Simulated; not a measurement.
# K₂Te: Seebeck coefficient against doping

K₂Te in the cubic space group Fm3̄m, with a = 7.873 Å. Bands from the unnamed code (LDA, 14 × 14 × 14 k-points) were interpolated to a fine mesh. The Boltzmann equation is solved for rigid bands with a constant relaxation time τ. The cell is the measured one.

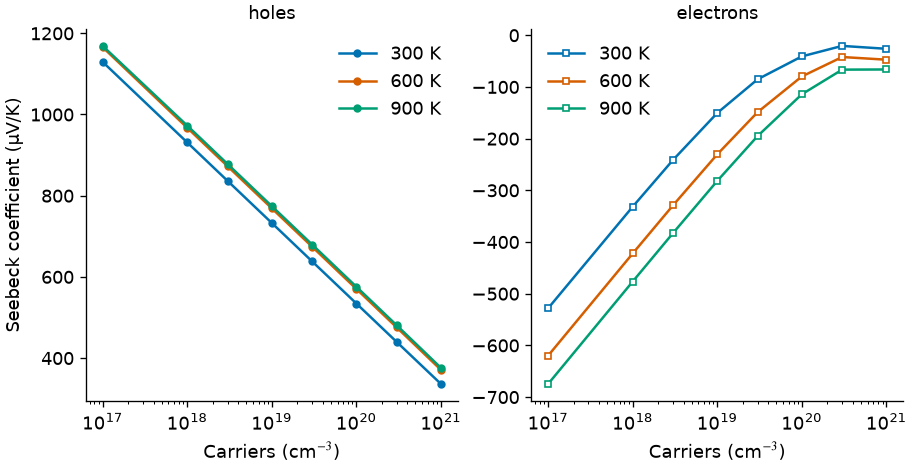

With 10²⁰ carriers per cm³ at 300 K, holes give 534 µV/K and electrons −41 µV/K. The larger value goes with the band edge that holds more states: the density-of-states masses at 300 K are 45 m_e for holes and 0.28 m_e for electrons, all valleys counted. At every doping shown |S| is larger at 900 K than at 300 K. Spin–orbit coupling is left out; it would split the bands at the edges, which can change the curves for holes most.

Unless a measurement is named, the values are calculated.

Wall times in the study that this comes from, which may hold more runs than are used here (unnamed code, LDA, K2Te, 3 atoms, cutoff 420 eV), all on 4 threads of Arm Neoverse V2, shared host:

| run | k-mesh | dense mesh | runs | wall time |
| --- | --- | --- | --- | --- |
| SCF | 4×4×4 | – | 1 | 3.2 s |
| SCF | 6×6×6 | – | 1 | 0.8 s |
| SCF, dense-mesh levels and bands, from a saved state | 6×6×6 | 14×14×14 | 1 | 3 s |
| SCF and states at listed k-points, from a saved state | 6×6×6 | – | 3 | 0.95 to 3.6 s each |

Each time is that of one step. Some steps read the files of earlier runs, which need not all be listed here.
